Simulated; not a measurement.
# Strain and the band edges of Al2O3

What does a small strain do to the gap and valleys of Al2O3? The cell was relaxed beforehand at this level; its volume lies 2.9 % under that of the starting entry.

Calculated with an electronic-structure code; DFT PBEsol, scalar-relativistic, plane waves, PAW; PAW set soft_1.

## 1. Set-up

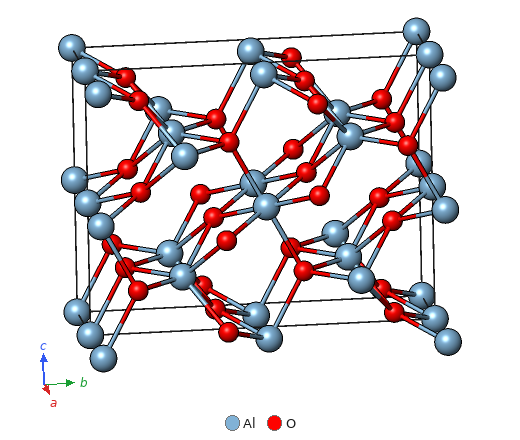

Start, viewed slightly off an axis; aluminium light blue, oxygen red. 2×1×1 cells are drawn. This picture shows the conventional cell, with its axes. Some periodic images of atoms are drawn too.

As a file:

```cif
data_structure
_symmetry_space_group_name_H-M 'Cmcm'
_symmetry_Int_Tables_number 63
_cell_length_a 2.6631
_cell_length_b 8.8726
_cell_length_c 6.9297
_cell_angle_alpha 90.000
_cell_angle_beta 90.000
_cell_angle_gamma 90.000
_cell_volume 163.74
loop_
_atom_site_label
_atom_site_type_symbol
_atom_site_symmetry_multiplicity
_atom_site_Wyckoff_symbol
_atom_site_fract_x
_atom_site_fract_y
_atom_site_fract_z
_atom_site_occupancy
Al1 Al 4 a 0.00000 0.00000 0.00000 1
Al2 Al 4 c 0.50000 0.25262 0.25000 1
O1 O 8 f 0.00000 0.36421 0.42339 1
O2 O 4 c 0.00000 0.10480 0.25000 1
```

## 2. Tighter thresholds

The runs that follow take small differences, which need a base closer to rest than an ordinary relaxation gives.

The input, input.yaml:

```yaml
crystal:
  lattice:
    - [1.3315660973, -4.4362975564, 0.0]
    - [1.3315660973, 4.4362975564, 0.0]
    - [0.0, 0.0, 6.929739055]
  atoms:
    - { symbol: Al, position: [0.0, 0.0, 0.5] }
    - { symbol: Al, position: [0.2473808146, 0.7526191854, 0.75] }
    - { symbol: Al, position: [0.7526191854, 0.2473808146, 0.25] }
    - { symbol: Al, position: [0.0, 0.0, 0.0] }
    - { symbol: O, position: [0.6357930181, 0.3642069819, 0.9233885777] }
    - { symbol: O, position: [0.8951956951, 0.1048043049, 0.75] }
    - { symbol: O, position: [0.3642069819, 0.6357930181, 0.0766114223] }
    - { symbol: O, position: [0.3642069819, 0.6357930181, 0.4233885777] }
    - { symbol: O, position: [0.1048043049, 0.8951956951, 0.25] }
    - { symbol: O, position: [0.6357930181, 0.3642069819, 0.5766114223] }
kpoints:
  mp_grid: { grid: [8, 8, 4] }
hamiltonian:
  xc: pbesol
  pseudopotentials: { kind: paw, paw: { folder: soft_1 }, xc_functional: pbe }
scf:
  occupations: { method: fixed }
output:
  forces: true
  stress: true
  eigenvalues: true
basis:
  ecutwfc: 600.0
relax:
  adjacent_minimum: "off"
  f_tol: 0.001
  max_steps: 60
  cell: { stress_tol: 0.01 }
```

Command:

```console
$ dft run input.yaml --threads 4 --pin off --max-ram 16384MiB --backend cpu --events-out ev --progress --plain --runs-dir out
```

Numbers of over 12 decimals in the logs are rounded to 6 here.

The program printed:

```text
Engine: dft, aarch64-unknown-linux-gnu
Pseudopotentials: kind: paw
Pseudopotential: Al, paw, valence charge 3, recommended cutoff 420 eV (normal), soft_1/Al.paw
Pseudopotential: O, paw, valence charge 6, recommended cutoff 420 eV (normal), soft_1/O.paw
Functional definition: PBEsol
  exchange = pbesol_x
  correlation = pbesol_c
Crystal: 10 atoms, lattice volume = 81.871 Å³
[...]
- { symbol: Al, position: [0.0, 0.0, 0.0] }
    - { symbol: O, position: [0.6357930181, 0.3642069819, 0.923389] }
    - { symbol: O, position: [0.8951956951, 0.104804, 0.750000] }
    - { symbol: O, position: [0.3642069819, 0.6357930181, 0.0766114223] }
    - { symbol: O, position: [0.3642069819, 0.6357930181, 0.423389] }
    - { symbol: O, position: [0.104804, 0.8951956951, 0.25] }
    - { symbol: O, position: [0.6357930181, 0.3642069819, 0.576611] }
[key lines of the parts left out:]
SCF converged after 5 iterations
Free energy (F): -5476.279148 eV
Fermi energy:    9.306403 eV
P = ⅓ Tr σ = -0.0007 GPa (-0.007 kbar)
```

The job ended after 8.9 s (4 threads of Arm Neoverse V1, shared host; peak memory 0.61 GiB; 35 s of CPU time).

Little changed from the start: no atom moved by 0.005 Å and no cell edge by 0.1 %.

Numbers from this step:

- free energy: -5476.2791 eV
- pressure: -7.15e-4 GPa
- energy per atom: -547.6279 eV
- volume per atom: 8.187 Å³/atom
- VBM k: 0, 0, 0
- CBM k: 0, 0, 0
- gap on the ground-state mesh: 4.480 eV
- direct gap on the ground-state mesh: 4.480 eV

## 3. Effective masses

Central differences along 13 directions give the curvature at each extremum. Two step lengths are used, which the caption names.

input.yaml, the sections that differ from step 2:

```yaml
scf:
  occupations: { method: gaussian, width: 0.01 }
  n_extra_bands: 16
output:
  eigenvalues: true
  eigenstates:
    kpoints:
      - [0.0, 0.0, 0.0]
      - [0.001695403, 0.001695403, 0.0]
      - [-0.005648469, 0.005648469, 0.0]
      - [0.0, 0.0, 0.008823218]
      - [-0.00279524, 0.005192902, 0.0]
      - [0.005192902, -0.00279524, 0.0]
      - [0.001198831, 0.001198831, 0.006238957]
      - [0.001198831, 0.001198831, -0.006238957]
      [... 98 more points cut here ...]
checkpoint:
  read: start.run
  write: ck
  compress: false
  write_wavefunctions: false
  write_every: 100000
# crystal, kpoints, hamiltonian, basis: as in step 2
# relax: removed
```

The program printed:

```text
Warning: checkpoint.read: basis.xc_grid differs: saved 2, current 1 (points along each axis for each point of the dense box; where the key is left out runs that use forces, runs that use the stress, dielectric runs by a finite field, finite-displacement phonons, runs of phonons.displacement_patterns under a GGA or a meta-GGA, phonons by method: dfpt, dielectric runs by the response, runs on support functions, runs on [...]
[...]
--- Band table (eV; the first three rows and the last of 63) ---
  k-point 0: bands = [... 20 lower, 7.9153, 8.2463, 8.4899, 9.3064, 13.7864, 15.8722, 17.9938, 18.0693, ... 12 higher]
  k-point 1: bands = [... 20 lower, 7.8904, 7.9616, 8.4645, 8.8688, 14.2507, 15.7794, 17.7069, 18.6483, ... 12 higher]
  k-point 2: bands = [... 20 lower, 7.9862, 7.9862, 8.4375, 8.4375, 15.1513, 15.1513, 18.0565, 18.0565, ... 12 higher]
  k-point 62: bands = [... 20 lower, 8.0023, 8.0023, 8.1951, 8.1951, 16.1496, 16.1496, 17.0444, 17.0444, ... 12 higher]
[key lines of the parts left out:]
SCF converged after 6 iterations
Free energy (F): -5476.279161 eV
Fermi energy:    11.546387 eV
```

Elapsed: 9.1 s, on 4 threads; peak memory 0.6 GiB; 36 s of CPU time.

This step gave:

| Quantity | Value |
| --- | --- |
| free energy | -5476.2792 eV |
| gap | 4.48 eV |
| least direct gap at the extrema | 4.48 eV |

Principal masses from central differences at 0.008 and 0.03 1/Å; none where several bands meet, where no mass tensor could be fitted or where the gap at the point is too small for a parabola. Band extrema:

| band | point | k1 | k2 | k3 | valleys in the zone | degeneracy | E - E_VBM (eV) | direct gap there (eV) | m1 (m_e) | m2 (m_e) | m3 (m_e) | DOS mass of one valley (m_e) | conductivity mass (m_e) | non-parabolicity (1/eV) |
| --- | --- | --- | --- | --- | --- | --- | --- | --- | --- | --- | --- | --- | --- | --- |
| conduction | Γ | 0 | 0 | 0 | 1 | 1 | 4.48 | 4.48 | 0.319 | 0.367 | 0.382 | 0.355 | 0.354 | - |
| valence | Γ | 0 | 0 | 0 | 1 | 1 | 0 | 4.48 | - | - | - | - | - | - |

The refined gap is 4.480 eV, within a few meV of the value on the ground-state mesh.

## 4. Strained cell: uniform, +0.5 %

Uniform scaling of the cell gives the volume potentials and the stiffness against it.

The cell differs from the one that the last finished run ended in (a 4.632 → 4.655 Å, b 4.632 → 4.655 Å, c 6.930 → 6.964 Å).

The input, input.yaml:

```yaml
crystal:
  lattice:
    - [1.3382239278, -4.4584790442, 0.0]
    - [1.3382239278, 4.4584790442, 0.0]
    - [0.0, 0.0, 6.9643877503]
  atoms:
    - { symbol: Al, position: [0.0, 0.0, 0.5] }
    - { symbol: Al, position: [0.2473808146, 0.7526191854, 0.75] }
    - { symbol: Al, position: [0.7526191854, 0.2473808146, 0.25] }
    - { symbol: Al, position: [0.0, 0.0, 0.0] }
    - { symbol: O, position: [0.6357930181, 0.3642069819, 0.9233885777] }
    - { symbol: O, position: [0.8951956951, 0.1048043049, 0.75] }
    - { symbol: O, position: [0.3642069819, 0.6357930181, 0.0766114223] }
    - { symbol: O, position: [0.3642069819, 0.6357930181, 0.4233885777] }
    - { symbol: O, position: [0.1048043049, 0.8951956951, 0.25] }
    - { symbol: O, position: [0.6357930181, 0.3642069819, 0.5766114223] }
kpoints:
  mp_grid: { grid: [6, 6, 2] }
hamiltonian:
  xc: pbesol
  pseudopotentials: { kind: paw, paw: { folder: soft_1 }, xc_functional: pbe }
scf:
  occupations: { method: gaussian, width: 0.01 }
  n_extra_bands: 10
output:
  forces: true
  stress: true
  eigenvalues: true
  eigenstates: { kpoints: [[0.0, 0.0, 0.0], [0.0, 0.0, 0.0]] }
  write_potential: true
  volumetric_format: npy
basis:
  ecutwfc: 600.0
relax:
  adjacent_minimum: "off"
  f_tol: 0.002
  max_steps: 30
```

The program printed:

```text
[...]
- { symbol: Al, position: [0.752709, 0.247291, 0.25] }
    - { symbol: Al, position: [0, 0, 0] }
    - { symbol: O, position: [0.635204, 0.364796, 0.923250] }
    - { symbol: O, position: [0.894224, 0.105776, 0.750000] }
    - { symbol: O, position: [0.364796, 0.635204, 0.076750] }
    - { symbol: O, position: [0.364796, 0.635204, 0.423250] }
    - { symbol: O, position: [0.105776, 0.894224, 0.25] }
    - { symbol: O, position: [0.635204, 0.364796, 0.576750] }
[key lines of the parts left out:]
SCF converged after 4 iterations
Free energy (F): -5476.261707 eV
Fermi energy:    11.246634 eV
P = ⅓ Tr σ = -3.2359 GPa (-32.359 kbar)
```

It took 8.7 s on 4 threads; peak memory 0.51 GiB.

Relaxation path:

| step | energy less that of the first step (eV) | largest force component (eV/Å) |
| --- | --- | --- |
| 1 | 0.0000 | 0.0964 |
| 2 | -0.0008 | 0.0750 |
| 3 | -0.0014 | 0.0137 |
| 4 | -0.0015 | 0.0024 |
| 5 | -0.0015 | 0.0006 |

The run keeps the 8 symmetry operations that it works with, so distortions that break them were not tested.

The relaxed structure:

```xyz
10
Lattice="1.3382 -4.4585 0.0000 1.3382 4.4585 0.0000 0.0000 0.0000 6.9644" Properties=species:S:1:pos:R:3 pbc="T T T"
Al    0.0000    0.0000    3.4822
Al    1.3382    2.2534    5.2233
Al    1.3382   -2.2534    1.7411
Al    0.0000    0.0000    0.0000
O     1.3382   -1.2056    6.4299
O     1.3382   -3.5153    5.2233
O     1.3382    1.2056    0.5345
O     1.3382    1.2056    2.9477
O     1.3382    3.5153    1.7411
O     1.3382   -1.2056    4.0167
```

A gap read on the k-mesh alone can miss the band edges.

From the run's Fermi level; bands 1 to 24 are filled. Levels at the listed points:

| k1 | k2 | k3 | band 22 (eV) | band 23 (eV) | band 24 (eV) | band 25 (eV) | band 26 (eV) | band 27 (eV) |
| --- | --- | --- | --- | --- | --- | --- | --- | --- |
| 0 | 0 | 0 | -3.176 | -2.968 | -2.151 | 2.151 | 4.279 | 6.422 |
| 0 | 0 | 0 | -3.176 | -2.968 | -2.151 | 2.151 | 4.279 | 6.422 |

The pressure is -3.24 GPa.

## 5. Strained cell: uniform, -0.5 %

The opposite sign, so that central differences cancel the even orders.

The cell differs from the one that the last finished run ended in (a 4.655 → 4.609 Å, b 4.655 → 4.609 Å, c 6.964 → 6.895 Å).

input.yaml: that of step 4 with these lines changed.

```diff
@@ -2,5 +2,5 @@
   lattice:
-    - [1.3382239278, -4.4584790442, 0.0]
-    - [1.3382239278, 4.4584790442, 0.0]
-    - [0.0, 0.0, 6.9643877503]
+    - [1.3249082668, -4.4141160686, 0.0]
+    - [1.3249082668, 4.4141160686, 0.0]
+    - [0.0, 0.0, 6.8950903597]
   atoms:
```

The program printed:

```text
[...]
Crystal: 10 atoms, lattice volume = 80.649 Å³
Basis set: ecut = 600 eV, 2691 PW (Γ), exchange–correlation on 80×80×120 points (8 copies of the dense FFT grid, shifted against one another)
Bands: 34, of which v1, the nominal top of the filled ones, is band 24 counted from 1 (23 counted from 0)
Symmetry: 8 space group operations
[...]
- { symbol: Al, position: [0.752529, 0.247471, 0.25] }
    - { symbol: Al, position: [0, 0, 0] }
    - { symbol: O, position: [0.636361, 0.363639, 0.923549] }
    - { symbol: O, position: [0.896150, 0.103850, 0.750000] }
    - { symbol: O, position: [0.363639, 0.636361, 0.076451] }
    - { symbol: O, position: [0.363639, 0.636361, 0.423549] }
    - { symbol: O, position: [0.103850, 0.896150, 0.25] }
    - { symbol: O, position: [0.636361, 0.363639, 0.576451] }
[key lines of the parts left out:]
SCF converged after 4 iterations
Free energy (F): -5476.261373 eV
Fermi energy:    11.853672 eV
P = ⅓ Tr σ = 3.4629 GPa (34.629 kbar)
```

Elapsed: 8.4 s, on 4 threads; peak memory 0.51 GiB.

The steps of the relaxation:

| step | energy less that of the first step (eV) | largest force component (eV/Å) |
| --- | --- | --- |
| 1 | 0.0000 | 0.1035 |
| 2 | -0.0008 | 0.0797 |
| 3 | -0.0015 | 0.0131 |
| 4 | -0.0015 | 0.0024 |
| 5 | -0.0015 | 0.0006 |

Forces are held to the 8 operations that the run works with; a distortion that breaks them can't arise in this run.

The relaxed structure:

```xyz
10
Lattice="1.3249 -4.4141 0.0000 1.3249 4.4141 0.0000 0.0000 0.0000 6.8951" Properties=species:S:1:pos:R:3 pbc="T T T"
Al    0.0000    0.0000    3.4475
Al    1.3249    2.2294    5.1713
Al    1.3249   -2.2294    1.7238
Al    0.0000    0.0000    0.0000
O     1.3249   -1.2038    6.3680
O     1.3249   -3.4973    5.1713
O     1.3249    1.2038    0.5271
O     1.3249    1.2038    2.9204
O     1.3249    3.4973    1.7238
O     1.3249   -1.2038    3.9747
```

From the run's Fermi level; bands 1 to 24 are filled. Levels at the listed points:

| k1 | k2 | k3 | band 22 (eV) | band 23 (eV) | band 24 (eV) | band 25 (eV) | band 26 (eV) | band 27 (eV) |
| --- | --- | --- | --- | --- | --- | --- | --- | --- |
| 0 | 0 | 0 | -3.426 | -3.146 | -2.33 | 2.33 | 4.371 | 6.473 |
| 0 | 0 | 0 | -3.426 | -3.146 | -2.33 | 2.33 | 4.371 | 6.473 |

The pressure is 3.46 GPa.

## 6. Strained cell: along x, +0.5 %

A stretch along x gives the potentials and stresses for that axis.

input.yaml: that of step 5 with these lines changed.

```diff
@@ -2,5 +2,5 @@
   lattice:
-    - [1.3249082668, -4.4141160686, 0.0]
-    - [1.3249082668, 4.4141160686, 0.0]
-    - [0.0, 0.0, 6.8950903597]
+    - [1.3382239278, -4.4362975564, 0.0]
+    - [1.3382239278, 4.4362975564, 0.0]
+    - [0.0, 0.0, 6.929739055]
   atoms:
```

The program printed:

```text
[...]
Crystal: 10 atoms, lattice volume = 82.280 Å³
Basis set: ecut = 600 eV, 2743 PW (Γ), exchange–correlation on 80×80×120 points (8 copies of the dense FFT grid, shifted against one another)
Bands: 34, of which v1, the nominal top of the filled ones, is band 24 counted from 1 (23 counted from 0)
Symmetry: 8 space group operations
[...]
- { symbol: Al, position: [0.752141, 0.247859, 0.250000] }
    - { symbol: Al, position: [0, 0, 0] }
    - { symbol: O, position: [0.635795, 0.364205, 0.923703] }
    - { symbol: O, position: [0.895323, 0.104677, 0.75] }
    - { symbol: O, position: [0.364205, 0.635795, 0.076297] }
    - { symbol: O, position: [0.364205, 0.635795, 0.423703] }
    - { symbol: O, position: [0.104677, 0.895323, 0.250000] }
    - { symbol: O, position: [0.635795, 0.364205, 0.576297] }
[key lines of the parts left out:]
SCF converged after 2 iterations
Free energy (F): -5476.270342 eV
Fermi energy:    11.436970 eV
P = ⅓ Tr σ = -1.3723 GPa (-13.723 kbar)
```

Run time: 8.2 s. Hardware: 4 threads; peak memory 0.51 GiB.

No atom moved by 0.005 Å in the relaxation.

From the run's Fermi level; bands 1 to 24 are filled. Levels at the listed points:

| k1 | k2 | k3 | band 22 (eV) | band 23 (eV) | band 24 (eV) | band 25 (eV) | band 26 (eV) | band 27 (eV) |
| --- | --- | --- | --- | --- | --- | --- | --- | --- |
| 0 | 0 | 0 | -3.235 | -2.988 | -2.195 | 2.195 | 4.256 | 6.45 |
| 0 | 0 | 0 | -3.235 | -2.988 | -2.195 | 2.195 | 4.256 | 6.45 |

## 7. Strained cell: along x, -0.5 %

The same strain reversed: the difference of the two runs gives the linear term.

input.yaml: that of step 6 with these lines changed.

```diff
@@ -2,4 +2,4 @@
   lattice:
-    - [1.3382239278, -4.4362975564, 0.0]
-    - [1.3382239278, 4.4362975564, 0.0]
+    - [1.3249082668, -4.4362975564, 0.0]
+    - [1.3249082668, 4.4362975564, 0.0]
     - [0.0, 0.0, 6.929739055]
```

The program printed:

```text
[...]
Crystal: 10 atoms, lattice volume = 81.462 Å³
Basis set: ecut = 600 eV, 2719 PW (Γ), exchange–correlation on 80×80×120 points (8 copies of the dense FFT grid, shifted against one another)
Bands: 34, of which v1, the nominal top of the filled ones, is band 24 counted from 1 (23 counted from 0)
Symmetry: 8 space group operations
[...]
- { symbol: Al, position: [0.753079, 0.246921, 0.25] }
    - { symbol: Al, position: [0, 0, 0.0] }
    - { symbol: O, position: [0.635800, 0.364200, 0.923107] }
    - { symbol: O, position: [0.895102, 0.104898, 0.750000] }
    - { symbol: O, position: [0.364200, 0.635800, 0.076893] }
    - { symbol: O, position: [0.364200, 0.635800, 0.423107] }
    - { symbol: O, position: [0.104898, 0.895102, 0.25] }
    - { symbol: O, position: [0.635800, 0.364200, 0.576893] }
[key lines of the parts left out:]
SCF converged after 4 iterations
Free energy (F): -5476.270240 eV
Fermi energy:    11.657348 eV
P = ⅓ Tr σ = 1.4000 GPa (14.000 kbar)
```

Run time: 7 s. Hardware: 4 threads; peak memory 0.51 GiB; 26 s of CPU time.

No atom moved by 0.005 Å in the relaxation.

From the run's Fermi level; bands 1 to 24 are filled. Levels at the listed points:

| k1 | k2 | k3 | band 22 (eV) | band 23 (eV) | band 24 (eV) | band 25 (eV) | band 26 (eV) | band 27 (eV) |
| --- | --- | --- | --- | --- | --- | --- | --- | --- |
| 0 | 0 | 0 | -3.365 | -3.124 | -2.285 | 2.285 | 4.396 | 6.444 |
| 0 | 0 | 0 | -3.365 | -3.124 | -2.285 | 2.285 | 4.396 | 6.444 |

## 8. Strained cell: along y, +0.5 %

A stretch along y gives the potentials and stresses for that axis.

The cell differs from the one that the last finished run ended in (a 4.630 → 4.653 Å, b 4.630 → 4.653 Å).

input.yaml: that of step 7 with these lines changed.

```diff
@@ -2,4 +2,4 @@
   lattice:
-    - [1.3249082668, -4.4362975564, 0.0]
-    - [1.3249082668, 4.4362975564, 0.0]
+    - [1.3315660973, -4.4584790442, 0.0]
+    - [1.3315660973, 4.4584790442, 0.0]
     - [0.0, 0.0, 6.929739055]
```

The program printed:

```text
[...]
Crystal: 10 atoms, lattice volume = 82.280 Å³
Basis set: ecut = 600 eV, 2755 PW (Γ), exchange–correlation on 80×80×120 points (8 copies of the dense FFT grid, shifted against one another)
Bands: 34, of which v1, the nominal top of the filled ones, is band 24 counted from 1 (23 counted from 0)
Symmetry: 8 space group operations
[...]
- { symbol: Al, position: [0.752652, 0.247348, 0.250000] }
    - { symbol: Al, position: [0, 0, 0] }
    - { symbol: O, position: [0.635560, 0.364440, 0.923428] }
    - { symbol: O, position: [0.894688, 0.105312, 0.75] }
    - { symbol: O, position: [0.364440, 0.635560, 0.076572] }
    - { symbol: O, position: [0.364440, 0.635560, 0.423428] }
    - { symbol: O, position: [0.105312, 0.894688, 0.250000] }
    - { symbol: O, position: [0.635560, 0.364440, 0.576572] }
[key lines of the parts left out:]
SCF converged after 4 iterations
Free energy (F): -5476.271179 eV
Fermi energy:    11.455195 eV
P = ⅓ Tr σ = -1.0840 GPa (-10.840 kbar)
```

Run time: 8.6 s. Hardware: 4 threads; peak memory 0.51 GiB; 33 s of CPU time.

From the run's Fermi level; bands 1 to 24 are filled. Levels at the listed points:

| k1 | k2 | k3 | band 22 (eV) | band 23 (eV) | band 24 (eV) | band 25 (eV) | band 26 (eV) | band 27 (eV) |
| --- | --- | --- | --- | --- | --- | --- | --- | --- |
| 0 | 0 | 0 | -3.242 | -3.071 | -2.21 | 2.21 | 4.332 | 6.471 |
| 0 | 0 | 0 | -3.242 | -3.071 | -2.21 | 2.21 | 4.332 | 6.471 |

[end of part 1 of 2]

[Launcher and loader lines and one remark on files are left out of these logs.]

[Logs are printed without paths, hosts, clocks, repeated set-up lines and the standing remarks that a program may print on its own settings, such as how far it seeks lower states.]

[Hosts, paths, dates, database ids (printed as entryN), source tags and the programs' standing remarks are cut or masked in the printed files.]
